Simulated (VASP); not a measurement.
Geometry relaxation, with input and output: CoSi (part 1 of 6)

System: CoSi (P2₁3, 16 atoms in the cell).
Method: Kohn-Sham DFT of a periodic cell, LDA, VASP PAW LDA potentials, recommended, spin-polarised (VASP 6.6.1).

The structure derives from an entry of the Crystallography Open Database.

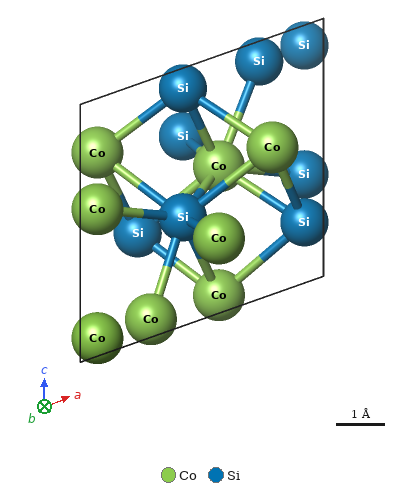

Fig. 1: The starting structure (ball-and-stick view of the cell of the calculation, along the b axis).

**INCAR**
```
PREC = Accurate
ENCUT = 600
EDIFF = 1E-6
ISMEAR = 1
SIGMA = 0.1
LREAL = F
LASPH = T
NELM = 150
ALGO = Normal
ISIF = 3
LWAVE = F
LCHARG = F
ISPIN = 2
MAGMOM = 1.5 1.5 1.5 1.5 -1.5 -1.5 -1.5 -1.5 0 0 0 0 0 0 0 0
LORBIT = 11
LMAXMIX = 4
GGA = CA
IBRION = 2
NSW = 90
EDIFFG = -0.01
AMIX = 0.2
BMIX = 1E-4
AMIX_MAG = 0.8
BMIX_MAG = 1E-4
KPAR = 8
```

**KPOINTS**
```
regular mesh
0
Gamma
  8 8 8
```

**POSCAR**
```
CoSi
1.0
    0.0000000000      4.4380000000      4.4380000000
    4.4380000000      0.0000000000      4.4380000000
    4.4380000000      4.4380000000      0.0000000000
Co Si
8 8
Direct
    0.0700000000      0.0700000000      0.0700000000
    0.5700000000      0.0700000000      0.2900000000
    0.2900000000      0.5700000000      0.0700000000
    0.0700000000      0.2900000000      0.5700000000
    0.5700000000      0.5700000000      0.5700000000
    0.0700000000      0.5700000000      0.7900000000
    0.7900000000      0.0700000000      0.5700000000
    0.5700000000      0.7900000000      0.0700000000
    0.4215000000      0.4215000000      0.4215000000
    0.9215000000      0.4215000000      0.2355000000
    0.2355000000      0.9215000000      0.4215000000
    0.4215000000      0.2355000000      0.9215000000
    0.9215000000      0.9215000000      0.9215000000
    0.4215000000      0.9215000000      0.7355000000
    0.7355000000      0.4215000000      0.9215000000
    0.9215000000      0.7355000000      0.4215000000
```

Run on 8 threads of AMD EPYC (Zen 5), 176 GiB of memory available, shared host.

Launched with:
```bash
cat potpaw_LDA.64/Co/POTCAR potpaw_LDA.64/Si/POTCAR > POTCAR
mpirun -np 8 vasp_std > vasp.out
```

**OSZICAR**
```
N       E                     dE             d eps       ncg     rms          rms(c)
DAV:   1     0.864394083574E+03    0.86439E+03   -0.47864E+04 22320   0.216E+03
DAV:   2    -0.241447005308E+02   -0.88854E+03   -0.86825E+03 22320   0.472E+02
DAV:   3    -0.126843476953E+03   -0.10270E+03   -0.96985E+02 23462   0.185E+02
DAV:   4    -0.134973056105E+03   -0.81296E+01   -0.79983E+01 31226   0.461E+01
DAV:   5    -0.135190662338E+03   -0.21761E+00   -0.21720E+00 31920   0.850E+00    0.405E+01
DAV:   6    -0.126921602067E+03    0.82691E+01   -0.11659E+02 34674   0.862E+01    0.174E+01
DAV:   7    -0.125342520113E+03    0.15791E+01   -0.12146E+01 34548   0.333E+01    0.138E+01
DAV:   8    -0.125616835340E+03   -0.27432E+00   -0.52120E+00 35626   0.275E+01    0.114E+01
DAV:   9    -0.124926362600E+03    0.69047E+00   -0.40084E+00 37828   0.242E+01    0.465E+00
DAV:  10    -0.124847721404E+03    0.78641E-01   -0.50070E-01 30350   0.741E+00    0.202E+00
DAV:  11    -0.124843920904E+03    0.38005E-02   -0.62351E-02 34038   0.271E+00    0.865E-01
DAV:  12    -0.124843914303E+03    0.66013E-05   -0.21988E-02 24800   0.153E+00    0.491E-01
DAV:  13    -0.124843055171E+03    0.85913E-03   -0.28527E-03 34162   0.448E-01    0.272E-01
DAV:  14    -0.124842916895E+03    0.13828E-03   -0.96501E-04 31772   0.232E-01    0.138E-01
DAV:  15    -0.124842942865E+03   -0.25971E-04   -0.41801E-04 24180   0.229E-01    0.370E-02
DAV:  16    -0.124842923421E+03    0.19444E-04   -0.49125E-05 32420   0.630E-02    0.187E-02
DAV:  17    -0.124842921826E+03    0.15957E-05   -0.13216E-05 24884   0.303E-02    0.948E-03
DAV:  18    -0.124842921076E+03    0.74963E-06   -0.23870E-06 14036   0.203E-02
   1 F= -.12484292E+03 E0= -.12484470E+03  d E =-.124843E+03  mag=    -0.0000
       N       E                     dE             d eps       ncg     rms          rms(c)
DAV:   1    -0.141726698058E+03   -0.16884E+02   -0.29291E+02 23340   0.154E+02    0.407E+01
DAV:   2    -0.126715861681E+03    0.15011E+02   -0.96870E+01 28084   0.906E+01    0.708E+00
DAV:   3    -0.125799689485E+03    0.91617E+00   -0.30704E+00 30192   0.160E+01    0.719E+00
DAV:   4    -0.124581417248E+03    0.12183E+01   -0.21613E+00 23630   0.459E+00    0.158E+00
DAV:   5    -0.124556586305E+03    0.24831E-01   -0.16972E-01 31800   0.287E+00    0.131E+00
DAV:   6    -0.124548066173E+03    0.85201E-02   -0.17739E-02 29646   0.168E+00    0.115E+00
DAV:   7    -0.124540677431E+03    0.73887E-02   -0.19276E-02 29006   0.203E+00    0.836E-01
DAV:   8    -0.124535130561E+03    0.55469E-02   -0.23505E-02 32516   0.113E+00    0.124E-01
DAV:   9    -0.124535329661E+03   -0.19910E-03   -0.28026E-03 23910   0.440E-01    0.114E-01
DAV:  10    -0.124535215885E+03    0.11378E-03   -0.44637E-04 24580   0.118E-01    0.744E-02
DAV:  11    -0.124535238001E+03   -0.22117E-04   -0.21102E-04 29802   0.124E-01    0.363E-02
DAV:  12    -0.124535237648E+03    0.35300E-06   -0.33576E-05 30090   0.554E-02    0.238E-02
DAV:  13    -0.124535232345E+03    0.53033E-05   -0.12544E-05 29356   0.192E-02    0.853E-03
DAV:  14    -0.124535232341E+03    0.36989E-08   -0.23788E-06 15878   0.146E-02
   2 F= -.12453523E+03 E0= -.12453614E+03  d E =0.307689E+00  mag=    -0.0000
       N       E                     dE             d eps       ncg     rms          rms(c)
DAV:   1    -0.131144401363E+03   -0.66092E+01   -0.98750E+01 23128   0.940E+01    0.212E+01
DAV:   2    -0.126140084837E+03    0.50043E+01   -0.39927E+01 28768   0.624E+01    0.450E+00
DAV:   3    -0.125647794158E+03    0.49229E+00   -0.28960E+00 29872   0.151E+01    0.458E+00
DAV:   4    -0.125425788418E+03    0.22201E+00   -0.24263E-01 32004   0.269E+00    0.358E+00
DAV:   5    -0.125237233409E+03    0.18856E+00   -0.26666E-01 31284   0.365E+00    0.412E-01
DAV:   6    -0.125234354210E+03    0.28792E-02   -0.22503E-02 28242   0.164E+00    0.501E-01
DAV:   7    -0.125233243474E+03    0.11107E-02   -0.48579E-03 27230   0.101E+00    0.407E-01
DAV:   8    -0.125231073071E+03    0.21704E-02   -0.26157E-03 29596   0.362E-01    0.194E-01
DAV:   9    -0.125230902738E+03    0.17033E-03   -0.14764E-03 34088   0.211E-01    0.875E-02
DAV:  10    -0.125230908825E+03   -0.60879E-05   -0.23876E-04 24258   0.141E-01    0.308E-02
DAV:  11    -0.125230913215E+03   -0.43891E-05   -0.13017E-05 29828   0.273E-02    0.150E-02
DAV:  12    -0.125230911522E+03    0.16926E-05   -0.57875E-06 19644   0.220E-02    0.967E-03
DAV:  13    -0.125230911109E+03    0.41292E-06   -0.29148E-06 15640   0.646E-03
   3 F= -.12523091E+03 E0= -.12523229E+03  d E =-.387990E+00  mag=    -0.0000
       N       E                     dE             d eps       ncg     rms          rms(c)
DAV:   1    -0.125232432036E+03   -0.15205E-02   -0.23493E-02 23278   0.142E+00    0.335E-01
DAV:   2    -0.125231239664E+03    0.11924E-02   -0.93404E-03 28516   0.921E-01    0.642E-02
DAV:   3    -0.125231122599E+03    0.11707E-03   -0.55020E-04 30052   0.220E-01    0.650E-02
DAV:   4    -0.125231036442E+03    0.86157E-04   -0.19358E-04 30672   0.714E-02    0.319E-02
DAV:   5    -0.125231029506E+03    0.69361E-05   -0.67948E-05 32726   0.114E-01    0.250E-02
DAV:   6    -0.125231024444E+03    0.50619E-05   -0.23209E-05 33594   0.639E-02    0.913E-03
DAV:   7    -0.125231023771E+03    0.67330E-06   -0.12226E-06 12294   0.755E-03
   4 F= -.12523102E+03 E0= -.12523239E+03  d E =-.388103E+00  mag=     0.0000
       N       E                     dE             d eps       ncg     rms          rms(c)
DAV:   1    -0.125257591476E+03   -0.26567E-01   -0.73119E+00 22320   0.105E+01    0.444E-01
DAV:   2    -0.125267338403E+03   -0.97469E-02   -0.12422E-01 33900   0.227E+00    0.360E-01
DAV:   3    -0.125266201730E+03    0.11367E-02   -0.61270E-03 35532   0.593E-01    0.235E-01
DAV:   4    -0.125266026992E+03    0.17474E-03   -0.38083E-03 31526   0.574E-01    0.243E-01
DAV:   5    -0.125265155840E+03    0.87115E-03   -0.23574E-03 34742   0.562E-01    0.163E-01
DAV:   6    -0.125264942273E+03    0.21357E-03   -0.13132E-03 34632   0.499E-01    0.367E-02
DAV:   7    -0.125264942616E+03   -0.34376E-06   -0.71261E-05 29820   0.884E-02    0.259E-02
DAV:   8    -0.125264939060E+03    0.35560E-05   -0.18985E-05 25264   0.362E-02    0.121E-02
DAV:   9    -0.125264938741E+03    0.31921E-06   -0.25516E-06 14456   0.135E-02
   5 F= -.12526494E+03 E0= -.12526625E+03  d E =-.339150E-01  mag=     0.0000
       N       E                     dE             d eps       ncg     rms          rms(c)
DAV:   1    -0.125271601384E+03   -0.66623E-02   -0.22538E+01 22320   0.183E+01    0.815E-01
DAV:   2    -0.125292735067E+03   -0.21134E-01   -0.31829E-01 34212   0.371E+00    0.572E-01
DAV:   3    -0.125289796970E+03    0.29381E-02   -0.11244E-02 32334   0.731E-01    0.381E-01
DAV:   4    -0.125289024595E+03    0.77237E-03   -0.10641E-02 31228   0.940E-01    0.389E-01
DAV:   5    -0.125286592454E+03    0.24321E-02   -0.67155E-03 34326   0.831E-01    0.172E-01
DAV:   6    -0.125286429456E+03    0.16300E-03   -0.18771E-03 34460   0.603E-01    0.601E-02
DAV:   7    -0.125286414327E+03    0.15129E-04   -0.11945E-04 32792   0.141E-01    0.364E-02
DAV:   8    -0.125286414222E+03    0.10583E-06   -0.77811E-05 26344   0.773E-02    0.208E-02
DAV:   9    -0.125286409091E+03    0.51307E-05   -0.17729E-05 26306   0.486E-02    0.586E-03
DAV:  10    -0.125286408851E+03    0.23944E-06   -0.24700E-06 14692   0.138E-02
   6 F= -.12528641E+03 E0= -.12528762E+03  d E =-.553851E-01  mag=    -0.0000
       N       E                     dE             d eps       ncg     rms          rms(c)
DAV:   1    -0.125286398825E+03    0.10266E-04   -0.98536E-02 22356   0.123E+00    0.512E-02
DAV:   2    -0.125286556327E+03   -0.15750E-03   -0.19782E-03 33708   0.265E-01    0.419E-02
DAV:   3    -0.125286541201E+03    0.15125E-04   -0.69868E-05 34610   0.621E-02    0.287E-02
DAV:   4    -0.125286540280E+03    0.92172E-06   -0.57591E-05 31496   0.843E-02    0.318E-02
DAV:   5    -0.125286533935E+03    0.63450E-05   -0.27861E-05 31396   0.765E-02    0.255E-02
DAV:   6    -0.125286523273E+03    0.10661E-04   -0.28187E-05 34052   0.509E-02    0.377E-03
DAV:   7    -0.125286523375E+03   -0.10210E-06   -0.12184E-06 11964   0.954E-03
   7 F= -.12528652E+03 E0= -.12528774E+03  d E =-.554996E-01  mag=    -0.0000
       N       E                     dE             d eps       ncg     rms          rms(c)
DAV:   1    -0.125302443660E+03   -0.15920E-01   -0.31906E-01 23616   0.486E+00    0.112E+00
DAV:   2    -0.125289374698E+03    0.13069E-01   -0.10155E-01 28106   0.308E+00    0.219E-01
DAV:   3    -0.125288101095E+03    0.12736E-02   -0.64129E-03 30214   0.754E-01    0.231E-01
DAV:   4    -0.125287098299E+03    0.10028E-02   -0.22764E-03 30940   0.286E-01    0.121E-01
DAV:   5    -0.125287023089E+03    0.75211E-04   -0.94157E-04 33092   0.444E-01    0.894E-02
DAV:   6    -0.125286950933E+03    0.72156E-04   -0.31845E-04 33716   0.234E-01    0.315E-02
DAV:   7    -0.125286939937E+03    0.10996E-04   -0.19923E-05 24180   0.283E-02    0.210E-02
DAV:   8    -0.125286932732E+03    0.72043E-05   -0.17603E-05 24404   0.274E-02    0.700E-03
DAV:   9    -0.125286932373E+03    0.35951E-06   -0.63106E-06 20304   0.195E-02
   8 F= -.12528693E+03 E0= -.12528818E+03  d E =-.408998E-03  mag=    -0.0000
       N       E                     dE             d eps       ncg     rms          rms(c)
DAV:   1    -0.125290166413E+03   -0.32337E-02   -0.55540E-02 23634   0.202E+00    0.469E-01
DAV:   2    -0.125287875806E+03    0.22906E-02   -0.17764E-02 28090   0.129E+00    0.913E-02
DAV:   3    -0.125287654091E+03    0.22172E-03   -0.11027E-03 29958   0.314E-01    0.960E-02
DAV:   4    -0.125287469423E+03    0.18467E-03   -0.41271E-04 25784   0.751E-02    0.347E-02
DAV:   5    -0.125287454237E+03    0.15186E-04   -0.85342E-05 32200   0.986E-02    0.194E-02
DAV:   6    -0.125287452795E+03    0.14422E-05   -0.12814E-05 28742   0.483E-02    0.130E-02
DAV:   7    -0.125287450406E+03    0.23895E-05   -0.19268E-06 12480   0.135E-02    0.923E-03
DAV:   8    -0.125287449113E+03    0.12921E-05   -0.35202E-06 17072   0.874E-03    0.241E-03
DAV:   9    -0.125287449157E+03   -0.43931E-07   -0.67583E-07 11592   0.627E-03
   9 F= -.12528745E+03 E0= -.12528868E+03  d E =-.925782E-03  mag=     0.0000
       N       E                     dE             d eps       ncg     rms          rms(c)
DAV:   1    -0.125289484090E+03   -0.20350E-02   -0.43658E-02 27362   0.164E+00    0.376E-01
DAV:   2    -0.125288029575E+03    0.14545E-02   -0.12309E-02 29208   0.106E+00    0.757E-02
DAV:   3    -0.125287893776E+03    0.13580E-03   -0.80302E-04 29664   0.275E-01    0.760E-02
DAV:   4    -0.125287792960E+03    0.10082E-03   -0.24010E-04 31488   0.110E-01    0.417E-02
DAV:   5    -0.125287784704E+03    0.82564E-05   -0.11332E-04 32360   0.157E-01    0.289E-02
DAV:   6    -0.125287775894E+03    0.88092E-05   -0.33022E-05 34820   0.723E-02    0.115E-02
DAV:   7    -0.125287775393E+03    0.50158E-06   -0.15577E-06 12840   0.843E-03
  10 F= -.12528778E+03 E0= -.12528901E+03  d E =-.326235E-03  mag=     0.0000
```

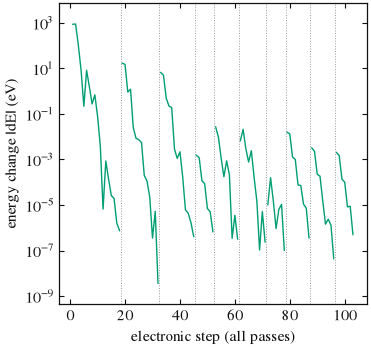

Fig. 2: Convergence of the self-consistent field: energy change |dE| against the electronic step. Each stretch between dotted lines is the SCF of one geometry step of a relaxation. The 10 ionic steps take 7 to 18 electronic steps each. The density is held fixed in the first few steps, and dE rises again when its update begins.

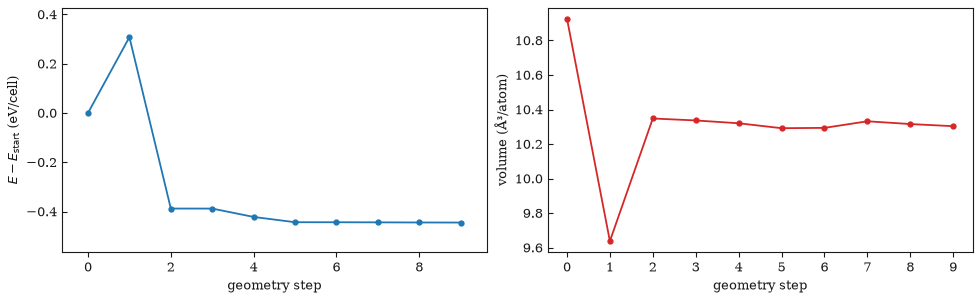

Fig. 3: Progress of the relaxation, step by step (steps are counted from 0).

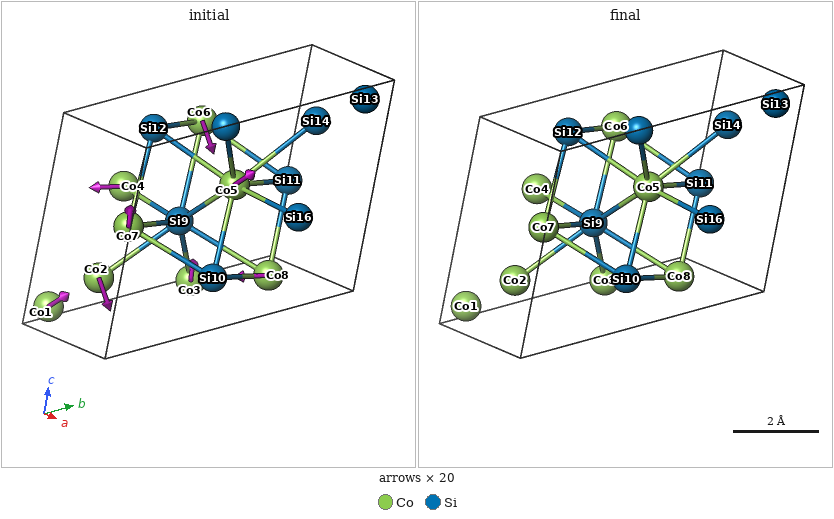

Fig. 4: Before (left) and after (right) the relaxation, at one scale (ball-and-stick view of the cell of the calculation, seen slightly off an axis). The pink arrows give the displacements (without the part carried along by the change of the cell), magnified 20 times. Over 9 geometry steps the energy falls by 0.445 eV per cell of the calculation. The largest force component goes from 0.095 to 0.0055 eV/Å. The largest moves relative to the cell, 0.044 Å, are those of 8 atoms (Co1, Co2, Co3, Co4 and others). By element the largest moves are Co 0.044 Å, Si 0.001 Å. The drawn cell changes as follows: a = b = c 6.276 → 6.155 Å (−1.9 %); the volume changes by −5.7 %. Distances before and after: Co1–Si10 2.466 → 2.384 Å, Co1–Si14 2.326 → 2.295 Å. The space group stays P2_13 (No. 198). (Atoms are counted from 1 in the order of the input.)

**Parts of OUTCAR**
```
PREC = Accurate
   ENCUT = 600
   EDIFF = 1E-6
   ISMEAR = 1
   LREAL = F
   LASPH = T
   NELM = 150
   ISIF = 3
   ISPIN = 2
   LORBIT = 11
   GGA = CA
   IBRION = 2
   NSW = 90
   EDIFFG = -0.01
   AMIX = 0.2
   AMIX_MAG = 0.8

 ion  position               nearest neighbor table
   1  0.070  0.070  0.070-  13 2.28  14 2.33  15 2.33  16 2.33  11 2.47  12 2.47  10 2.47   7 2.72
                             8 2.72   6 2.72   4 2.72   2 2.72   3 2.72
   2  0.570  0.070  0.290-  14 2.28  11 2.33  16 2.33   9 2.33  12 2.47  13 2.47  15 2.47   3 2.72
                             7 2.72   1 2.72   5 2.72   4 2.72   8 2.72
   3  0.290  0.570  0.070-  15 2.28  12 2.33  14 2.33   9 2.33  10 2.47  13 2.47  16 2.47   6 2.72
                             8 2.72   4 2.72   5 2.72   2 2.72   1 2.72
   4  0.070  0.290  0.570-  16 2.28  10 2.33  15 2.33   9 2.33  11 2.47  13 2.47  14 2.47   2 2.72
                             7 2.72   1 2.72   3 2.72   5 2.72   6 2.72
   5  0.570  0.570  0.570-   9 2.28  10 2.33  11 2.33  12 2.33  14 2.47  15 2.47  16 2.47   3 2.72
                             4 2.72   2 2.72   8 2.72   6 2.72   7 2.72
   6  0.070  0.570  0.790-  10 2.28  15 2.33  12 2.33  13 2.33  16 2.47   9 2.47  11 2.47   5 2.72
                             7 2.72   3 2.72   1 2.72   8 2.72   4 2.72
   7  0.790  0.070  0.570-  11 2.28  16 2.33  10 2.33  13 2.33  14 2.47   9 2.47  12 2.47   4 2.72
                             8 2.72   2 2.72   1 2.72   6 2.72   5 2.72
   8  0.570  0.790  0.070-  12 2.28  14 2.33  11 2.33  13 2.33  15 2.47   9 2.47  10 2.47   5 2.72
                             6 2.72   3 2.72   7 2.72   1 2.72   2 2.72
   9  0.422  0.422  0.422-   5 2.28   3 2.33   4 2.33   2 2.33   6 2.47   7 2.47   8 2.47  10 2.75
                            11 2.75  12 2.75  15 2.75  14 2.75  16 2.75
  10  0.922  0.422  0.236-   6 2.28   4 2.33   5 2.33   7 2.33   3 2.47   8 2.47   1 2.47  12 2.75
                            13 2.75  15 2.75  16 2.75  11 2.75   9 2.75
  11  0.236  0.922  0.422-   7 2.28   2 2.33   5 2.33   8 2.33   4 2.47   6 2.47   1 2.47  10 2.75
                            13 2.75  14 2.75  16 2.75  12 2.75   9 2.75
  12  0.422  0.236  0.922-   8 2.28   3 2.33   5 2.33   6 2.33   2 2.47   7 2.47   1 2.47  11 2.75
                            13 2.75  14 2.75  15 2.75   9 2.75  10 2.75
  13  0.922  0.922  0.922-   1 2.28   6 2.33   7 2.33   8 2.33   2 2.47   3 2.47   4 2.47  14 2.75
                            15 2.75  16 2.75  11 2.75  10 2.75  12 2.75
  14  0.422  0.922  0.736-   2 2.28   8 2.33   1 2.33   3 2.33   7 2.47   4 2.47   5 2.47   9 2.75
                            11 2.75  12 2.75  16 2.75  15 2.75  13 2.75
  15  0.736  0.422  0.922-   3 2.28   6 2.33   1 2.33   4 2.33   8 2.47   2 2.47   5 2.47   9 2.75
                            10 2.75  12 2.75  14 2.75  16 2.75  13 2.75
  16  0.922  0.736  0.422-   4 2.28   7 2.33   1 2.33   2 2.33   6 2.47   3 2.47   5 2.47   9 2.75
                            10 2.75  11 2.75  15 2.75  13 2.75  14 2.75

  LATTYP: Found a face centered cubic cell.
 ALAT       =     8.8760000000

  Lattice vectors:

 A1 = (   0.0000000000,   4.4380000000,   4.4380000000)
 A2 = (   4.4380000000,   0.0000000000,   4.4380000000)
 A3 = (   4.4380000000,   4.4380000000,   0.0000000000)

Analysis of symmetry for initial positions (statically):
=====================================================================
 Subroutine PRICEL returns following result:

  LATTYP: Found a simple cubic cell.
 ALAT       =     4.4380000000

  Lattice vectors:
```

Run time: the LDA cell relaxation behind this (16 atoms in its input) took 32 min of wall time on 8 MPI ranks of AMD EPYC 9R45 (Zen 5). The machine was shared with other jobs.
